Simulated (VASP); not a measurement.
**Geometry relaxation, with input and output: SrMg3 (part 1 of 3)**

System: SrMg3 (4 atoms in the cell).
Method: Kohn-Sham DFT of a periodic cell, PBE, VASP PAW PBE potentials, recommended, no spin polarisation (VASP 6.6.1).

The structure derives from a Materials Project entry. It belongs to a series of runs on one base structure; here: strain = 0.0.

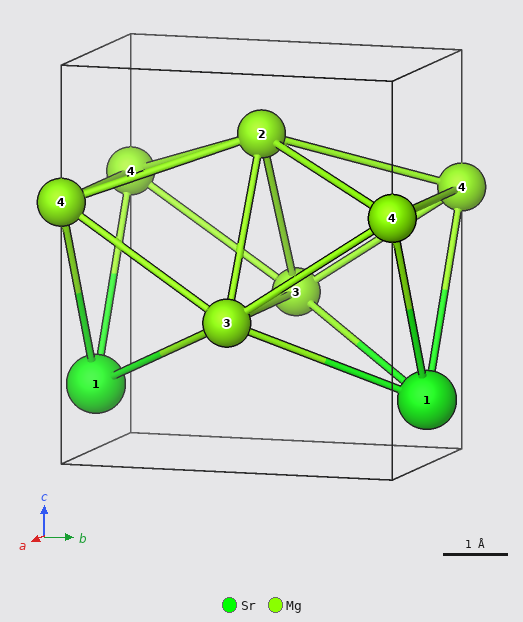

Fig. 1: The structure as given in the input (ball-and-stick view of the cell of the calculation, seen slightly off an axis; atoms are numbered from 1 in the order of the input). Near neighbours in the crystal (not all of them lie inside the picture): Sr has 10 Mg at 3.50 to 3.63 Å and 2 Sr at 3.48 Å; Mg has 8 Mg at 3.25 to 3.48 Å and 2 Sr at 3.52 Å; Mg has 6 Mg at 3.25 to 3.48 Å and 4 Sr at 3.50 Å; Mg has 8 Mg at 3.25 to 3.48 Å and 4 Sr at 3.57 to 3.63 Å.

INCAR:
```
SYSTEM = SrMg3
ALGO     = Fast           ! electronic algorithm
EDIFF    = 1E-7           ! SCF threshold, eV
EDIFFG   = -0.02          ! ionic threshold
ENCUT    = 520            ! plane-wave cutoff, eV
GGA      = PE             ! functional
IBRION   = 2              ! ionic algorithm
ISIF     = 2              ! what is computed and relaxed
ISMEAR   = -1             ! smearing method
LASPH    = .TRUE.         ! aspherical terms in the spheres
LCHARG   = .FALSE.        ! write CHGCAR
LREAL    = .FALSE.        ! projectors in reciprocal space
LWAVE    = .FALSE.        ! write WAVECAR
NELM     = 60             ! most SCF steps
NSW      = 60             ! ionic steps
PREC     = Accurate       ! precision mode
SIGMA    = 0.05           ! smearing width, eV
```

KPOINTS:
```
k-points
0
G
  6 4 3
  0 0 0
```

POSCAR:
```
SrMg3
1.0
    3.4819150000      0.0000000000      0.0000000000
    0.0000000000      5.4448420000      0.0000000000
    0.0000000000      0.0000000000      6.3034160000
Sr Mg
1 3
Direct
    0.5000000000      0.0000000000      0.1617390000
    0.5000000000      0.5000000000      0.8085480000
    0.0000000000      0.5000000000      0.3733820000
    0.0000000000      0.0000000000      0.6563310000
```

Command:
```bash
cat potpaw_PBE.64/Sr_sv/POTCAR potpaw_PBE.64/Mg/POTCAR > POTCAR
mpirun -np 1 vasp_std > vasp.out
```

OSZICAR:
```
N       E                     dE             d eps       ncg     rms          rms(c)
DAV:   1     0.619236200575E+02    0.61924E+02   -0.64026E+03   576   0.106E+03
DAV:   2    -0.578711504976E+00   -0.62502E+02   -0.60275E+02   660   0.187E+02
DAV:   3    -0.580052122455E+01   -0.52218E+01   -0.51444E+01  1048   0.466E+01
DAV:   4    -0.599300201510E+01   -0.19248E+00   -0.19217E+00   768   0.723E+00
DAV:   5    -0.599662207865E+01   -0.36201E-02   -0.36195E-02   904   0.975E-01    0.181E+01
RMM:   6    -0.584636417542E+01    0.15026E+00   -0.23087E-01   652   0.209E+00    0.905E+00
RMM:   7    -0.584013117277E+01    0.62330E-02   -0.21908E-01   688   0.226E+00    0.689E-01
RMM:   8    -0.583376390978E+01    0.63673E-02   -0.32795E-02   624   0.103E+00    0.461E-01
RMM:   9    -0.583421024117E+01   -0.44633E-03   -0.10386E-02   748   0.467E-01    0.137E-01
RMM:  10    -0.583417457822E+01    0.35663E-04   -0.14874E-03   739   0.199E-01    0.608E-02
RMM:  11    -0.583421262167E+01   -0.38043E-04   -0.44508E-04   817   0.945E-02    0.311E-02
RMM:  12    -0.583422248441E+01   -0.98627E-05   -0.14159E-04   812   0.524E-02    0.765E-03
RMM:  13    -0.583422941214E+01   -0.69277E-05   -0.80277E-05   847   0.331E-02    0.367E-03
RMM:  14    -0.583423285304E+01   -0.34409E-05   -0.36098E-05   819   0.217E-02    0.233E-03
RMM:  15    -0.583423496058E+01   -0.21075E-05   -0.23459E-05   705   0.160E-02    0.225E-03
RMM:  16    -0.583423630195E+01   -0.13414E-05   -0.13535E-05   655   0.117E-02    0.120E-03
RMM:  17    -0.583423720339E+01   -0.90145E-06   -0.95068E-06   578   0.904E-03    0.136E-03
RMM:  18    -0.583423791162E+01   -0.70822E-06   -0.62979E-06   575   0.740E-03    0.241E-03
RMM:  19    -0.583423816778E+01   -0.25616E-06   -0.46280E-06   561   0.673E-03    0.932E-04
RMM:  20    -0.583423846073E+01   -0.29296E-06   -0.33360E-06   469   0.515E-03    0.915E-04
RMM:  21    -0.583423868895E+01   -0.22821E-06   -0.26309E-06   394   0.428E-03    0.920E-04
RMM:  22    -0.583423888271E+01   -0.19376E-06   -0.20064E-06   391   0.369E-03    0.108E-03
RMM:  23    -0.583423902171E+01   -0.13901E-06   -0.15989E-06   361   0.326E-03    0.108E-03
RMM:  24    -0.583423914230E+01   -0.12059E-06   -0.13233E-06   353   0.299E-03    0.115E-03
RMM:  25    -0.583423923943E+01   -0.97128E-07   -0.10705E-06   311   0.268E-03    0.121E-03
RMM:  26    -0.583423931579E+01   -0.76354E-07   -0.87231E-07   302   0.249E-03
   1 F= -.58342393E+01 E0= -.58223517E+01  d E =-.583424E+01
       N       E                     dE             d eps       ncg     rms          rms(c)
DAV:   1    -0.583480537935E+01   -0.56614E-03   -0.41307E-02   716   0.149E+00    0.610E-02
RMM:   2    -0.583488739843E+01   -0.82019E-04   -0.11889E-03   646   0.254E-01    0.366E-02
RMM:   3    -0.583489328265E+01   -0.58842E-05   -0.12932E-04   739   0.855E-02    0.108E-02
RMM:   4    -0.583489623567E+01   -0.29530E-05   -0.34126E-05   801   0.356E-02    0.601E-03
RMM:   5    -0.583489775979E+01   -0.15241E-05   -0.14711E-05   803   0.202E-02    0.184E-03
RMM:   6    -0.583489858658E+01   -0.82679E-06   -0.71736E-06   691   0.118E-02    0.126E-03
RMM:   7    -0.583489899864E+01   -0.41206E-06   -0.34583E-06   596   0.772E-03    0.115E-03
RMM:   8    -0.583489922372E+01   -0.22508E-06   -0.17784E-06   546   0.556E-03    0.756E-04
RMM:   9    -0.583489932649E+01   -0.10278E-06   -0.95057E-07   514   0.432E-03    0.419E-04
RMM:  10    -0.583489939286E+01   -0.66367E-07   -0.58977E-07   441   0.336E-03
   2 F= -.58348994E+01 E0= -.58230579E+01  d E =-.660077E-03
       N       E                     dE             d eps       ncg     rms          rms(c)
DAV:   1    -0.583552142031E+01   -0.62209E-03   -0.37490E-01   580   0.446E+00    0.179E-01
RMM:   2    -0.583610911349E+01   -0.58769E-03   -0.89949E-03   652   0.738E-01    0.109E-01
RMM:   3    -0.583616267865E+01   -0.53565E-04   -0.11462E-03   750   0.255E-01    0.308E-02
RMM:   4    -0.583619134472E+01   -0.28666E-04   -0.31667E-04   790   0.106E-01    0.178E-02
RMM:   5    -0.583620555340E+01   -0.14209E-04   -0.12798E-04   810   0.585E-02    0.707E-03
RMM:   6    -0.583621307551E+01   -0.75221E-05   -0.62501E-05   798   0.336E-02    0.377E-03
RMM:   7    -0.583621675976E+01   -0.36842E-05   -0.30414E-05   730   0.214E-02    0.381E-03
RMM:   8    -0.583621873729E+01   -0.19775E-05   -0.15668E-05   632   0.152E-02    0.240E-03
RMM:   9    -0.583621976223E+01   -0.10249E-05   -0.86386E-06   587   0.111E-02    0.146E-03
RMM:  10    -0.583622033012E+01   -0.56789E-06   -0.48838E-06   529   0.826E-03    0.121E-03
RMM:  11    -0.583622065054E+01   -0.32043E-06   -0.28469E-06   503   0.640E-03    0.559E-04
RMM:  12    -0.583622084821E+01   -0.19767E-06   -0.17536E-06   528   0.525E-03    0.376E-04
RMM:  13    -0.583622095893E+01   -0.11072E-06   -0.10553E-06   427   0.388E-03    0.207E-04
RMM:  14    -0.583622103423E+01   -0.75296E-07   -0.69738E-07   420   0.322E-03
   3 F= -.58362210E+01 E0= -.58245177E+01  d E =-.198172E-02
       N       E                     dE             d eps       ncg     rms          rms(c)
DAV:   1    -0.583307785371E+01    0.31431E-02   -0.15010E+00   576   0.892E+00    0.353E-01
RMM:   2    -0.583541583206E+01   -0.23380E-02   -0.35905E-02   652   0.148E+00    0.215E-01
RMM:   3    -0.583562868934E+01   -0.21286E-03   -0.45844E-03   749   0.509E-01    0.623E-02
RMM:   4    -0.583574210938E+01   -0.11342E-03   -0.12529E-03   788   0.212E-01    0.358E-02
RMM:   5    -0.583579867746E+01   -0.56568E-04   -0.50856E-04   816   0.116E-01    0.154E-02
RMM:   6    -0.583582803155E+01   -0.29354E-04   -0.24343E-04   837   0.656E-02    0.756E-03
RMM:   7    -0.583584221639E+01   -0.14185E-04   -0.11775E-04   795   0.422E-02    0.835E-03
RMM:   8    -0.583584982299E+01   -0.76066E-05   -0.60623E-05   737   0.300E-02    0.559E-03
RMM:   9    -0.583585382019E+01   -0.39972E-05   -0.33407E-05   713   0.221E-02    0.447E-03
RMM:  10    -0.583585606789E+01   -0.22477E-05   -0.19404E-05   615   0.164E-02    0.410E-03
RMM:  11    -0.583585734681E+01   -0.12789E-05   -0.11210E-05   550   0.122E-02    0.327E-03
RMM:  12    -0.583585815161E+01   -0.80480E-06   -0.68777E-06   614   0.114E-02    0.294E-03
RMM:  13    -0.583585858002E+01   -0.42841E-06   -0.41356E-06   526   0.745E-03    0.436E-04
RMM:  14    -0.583585886386E+01   -0.28384E-06   -0.26816E-06   454   0.577E-03    0.363E-04
RMM:  15    -0.583585904487E+01   -0.18101E-06   -0.17978E-06   441   0.461E-03    0.344E-04
RMM:  16    -0.583585916177E+01   -0.11690E-06   -0.12211E-06   490   0.398E-03    0.999E-04
RMM:  17    -0.583585923881E+01   -0.77046E-07   -0.82450E-07   416   0.315E-03
   4 F= -.58358592E+01 E0= -.58244346E+01  d E =-.161992E-02
       N       E                     dE             d eps       ncg     rms          rms(c)
DAV:   1    -0.583562454311E+01    0.23462E-03   -0.51475E-01   576   0.522E+00    0.210E-01
RMM:   2    -0.583641790948E+01   -0.79337E-03   -0.12208E-02   651   0.864E-01    0.127E-01
RMM:   3    -0.583648771660E+01   -0.69807E-04   -0.15444E-03   747   0.297E-01    0.356E-02
RMM:   4    -0.583652441504E+01   -0.36698E-04   -0.41025E-04   784   0.121E-01    0.208E-02
RMM:   5    -0.583654208844E+01   -0.17673E-04   -0.15988E-04   801   0.660E-02    0.747E-03
RMM:   6    -0.583655138671E+01   -0.92983E-05   -0.77736E-05   783   0.383E-02    0.438E-03
RMM:   7    -0.583655598401E+01   -0.45973E-05   -0.38073E-05   737   0.246E-02    0.397E-03
RMM:   8    -0.583655838781E+01   -0.24038E-05   -0.19446E-05   643   0.168E-02    0.249E-03
RMM:   9    -0.583655970751E+01   -0.13197E-05   -0.10574E-05   597   0.125E-02    0.722E-04
RMM:  10    -0.583656040703E+01   -0.69952E-06   -0.59349E-06   544   0.901E-03    0.595E-04
RMM:  11    -0.583656079797E+01   -0.39094E-06   -0.33512E-06   471   0.671E-03    0.126E-03
RMM:  12    -0.583656103193E+01   -0.23396E-06   -0.20706E-06   471   0.541E-03    0.197E-03
RMM:  13    -0.583656117539E+01   -0.14346E-06   -0.12471E-06   434   0.424E-03    0.167E-03
RMM:  14    -0.583656126067E+01   -0.85277E-07   -0.79819E-07   437   0.347E-03
   5 F= -.58365613E+01 E0= -.58249731E+01  d E =-.232194E-02
       N       E                     dE             d eps       ncg     rms          rms(c)
DAV:   1    -0.583677028548E+01   -0.20911E-03   -0.14094E-03   616   0.240E-01    0.257E-02
RMM:   2    -0.583676856098E+01    0.17245E-05   -0.34422E-05   615   0.391E-02    0.131E-02
RMM:   3    -0.583676890377E+01   -0.34279E-06   -0.87109E-06   678   0.171E-02    0.228E-03
RMM:   4    -0.583676917817E+01   -0.27440E-06   -0.22399E-06   689   0.813E-03    0.140E-03
RMM:   5    -0.583676924917E+01   -0.71001E-07   -0.52778E-07   567   0.367E-03
   6 F= -.58367692E+01 E0= -.58252134E+01  d E =-.207988E-03
       N       E                     dE             d eps       ncg     rms          rms(c)
DAV:   1    -0.583695895135E+01   -0.18977E-03   -0.10546E-02   576   0.658E-01    0.710E-02
RMM:   2    -0.583694404689E+01    0.14904E-04   -0.25615E-04   611   0.106E-01    0.350E-02
RMM:   3    -0.583694611524E+01   -0.20683E-05   -0.64069E-05   697   0.465E-02    0.588E-03
RMM:   4    -0.583694789514E+01   -0.17799E-05   -0.15391E-05   702   0.216E-02    0.352E-03
RMM:   5    -0.583694835428E+01   -0.45914E-06   -0.34577E-06   689   0.962E-03    0.135E-03
RMM:   6    -0.583694848349E+01   -0.12921E-06   -0.11032E-06   609   0.500E-03    0.718E-04
RMM:   7    -0.583694850862E+01   -0.25128E-07   -0.51893E-07   543   0.337E-03
   7 F= -.58369485E+01 E0= -.58254759E+01  d E =-.387248E-03
```

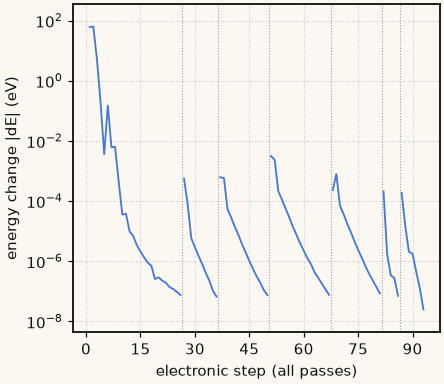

Fig. 2: Convergence of the self-consistent field: energy change |dE| against the electronic step. Each stretch between dotted lines is the SCF of one geometry step of a relaxation. The 7 ionic steps take 5 to 26 electronic steps each. The density is held fixed in the first few steps, and dE rises again when its update begins.

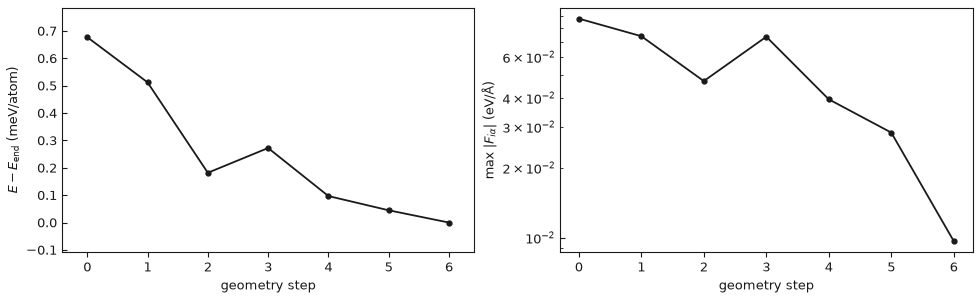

Fig. 3: Progress of the relaxation, step by step (steps are counted from 0).

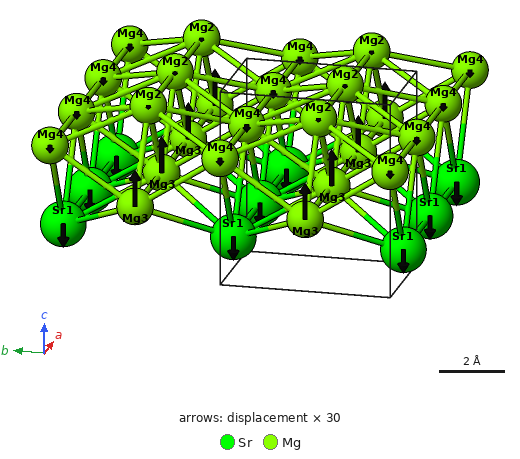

Fig. 4: The starting structure with the displacements as black arrows, magnified 30 times (ball-and-stick view of the cell of the calculation, repeated 3 × 2 × 1, seen at an oblique angle). Over 6 geometry steps the energy falls by 0.7 meV per atom. The largest force component goes from 0.088 to 0.0097 eV/Å. The atom that moves furthest is Mg3 (0.040 Å). Largest moves by element: Mg 0.040 Å, Sr 0.027 Å. The cell doesn't change. Distances before and after: Mg2–Mg3 3.249 → 3.211 Å, Mg3–Mg4 3.255 → 3.228 Å, Sr1–Mg3 3.496 → 3.522 Å, Sr1–Mg4 3.630 → 3.615 Å. The space group stays Pmm2 (No. 25). (Atoms are counted from 1 in the order of the input.)

Parts of OUTCAR:
```
SYSTEM = SrMg3
   EDIFF = 1E-7
   EDIFFG = -0.02
   ENCUT = 520
   GGA = PE
   IBRION = 2
   ISIF = 2
   ISMEAR = -1
   LASPH = .TRUE.
   LREAL = .FALSE.
   NELM = 60
   NSW = 60
   PREC = Accurate

 ion  position               nearest neighbor table
   1  0.500  0.000  0.162-   3 3.50   3 3.50   3 3.50   3 3.50   2 3.52   2 3.52   4 3.57   4 3.57
                             4 3.63   4 3.63
   2  0.500  0.500  0.809-   3 3.25   3 3.25   4 3.37   4 3.37   4 3.37   4 3.37   1 3.52   1 3.52

   3  0.000  0.500  0.373-   2 3.25   2 3.25   4 3.25   4 3.25   1 3.50   1 3.50   1 3.50   1 3.50

   4  0.000  0.000  0.656-   3 3.25   3 3.25   2 3.37   2 3.37   2 3.37   2 3.37   1 3.57   1 3.57
                             1 3.63   1 3.63

  LATTYP: Found a simple orthorhombic cell.
 ALAT       =     3.4819150000
 B/A-ratio  =     1.5637492587
 C/A-ratio  =     1.8103302349

  Lattice vectors:

 A1 = (   3.4819150000,   0.0000000000,   0.0000000000)
 A2 = (   0.0000000000,   5.4448420000,   0.0000000000)
 A3 = (   0.0000000000,   0.0000000000,   6.3034160000)

Analysis of symmetry for initial positions (statically):
=====================================================================
 Subroutine PRICEL returns:
 Original cell was already a primitive cell.

 Routine SETGRP: Setting up the symmetry group for a
 simple orthorhombic supercell.

 Subroutine GETGRP returns: Found  4 space group operations
 (whereof  4 operations were pure point group operations)
 out of a pool of  8 trial point group operations.

The static configuration has the point symmetry C_2v.

Analysis of symmetry for dynamics (positions and initial velocities):
=====================================================================
 Subroutine PRICEL returns:
 Original cell was already a primitive cell.

 Routine SETGRP: Setting up the symmetry group for a
 simple orthorhombic supercell.

 Subroutine GETGRP returns: Found  4 space group operations
 (whereof  4 operations were pure point group operations)
 out of a pool of  8 trial point group operations.

The dynamic configuration has the point symmetry C_2v.

 Subroutine INISYM returns: Found  4 space group operations
 (whereof  4 operations are pure point group operations),
 and found     1 'primitive' translations

----------------------------------------------------------------------------------------
```

The PBE relaxation behind this (4 atoms in its input) took 5.7 min of wall time on one MPI rank of Intel Xeon Platinum 8488C (Sapphire Rapids). The host was shared with other jobs.
